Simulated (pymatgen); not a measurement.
# X-ray powder lines of Na₃PS₄

Na₃PS₄ is tetragonal, space group P4̄2₁c (No. 114). The X-ray powder pattern was calculated from the crystal structure from 10° to 45° for Cu Kα radiation (1.5418 Å) (kinematic theory, neutral, spherical atoms, B factors of 0.8 to 0.9 Å²). Lines under 0.5 % of the strongest are left out.

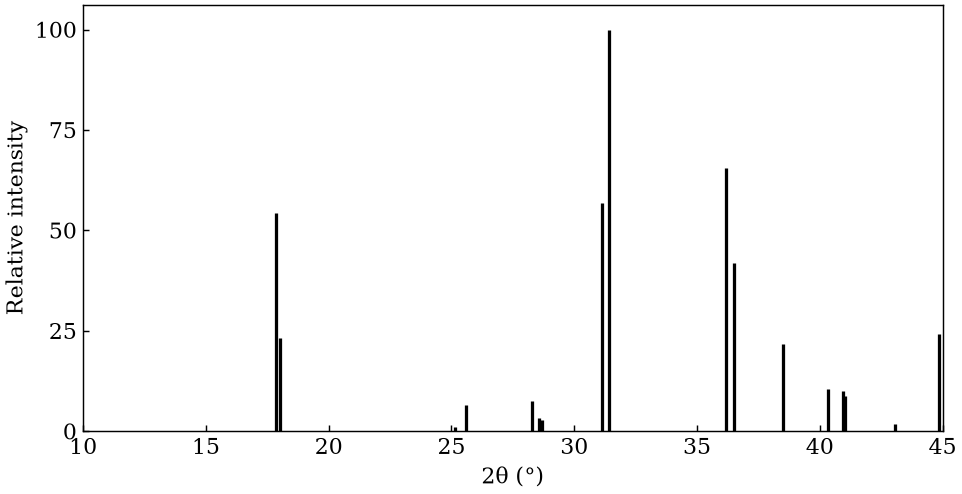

**What d belongs to the highest line, at 2θ = 31.40°?** d = λ / (2 sin θ) = 1.5418 / (2 × sin 15.700°) = 2.849 Å; the planes are (211).

**Where would the line at 31.11° stand with Co Kα radiation (1.79026 Å)?** The spacing stays at 2.874 Å, so sin θ = 1.79026 / (2 × 2.874) = 0.3115 and 2θ = 36.3°.

**(220) stands at 36.52° and (002) at 25.14°. What are a and c of this tetragonal cell?** (220) gives a = d√(h² + k²) = 2.460 × 2.828 = 6.96 Å; (002) gives c = 2d = 2 × 3.542 = 7.08 Å.

Cost of the run (pymatgen, X-ray powder pattern, Na3PS4): 1.7 s of wall time on 1 thread of Arm Neoverse V1, shared host.
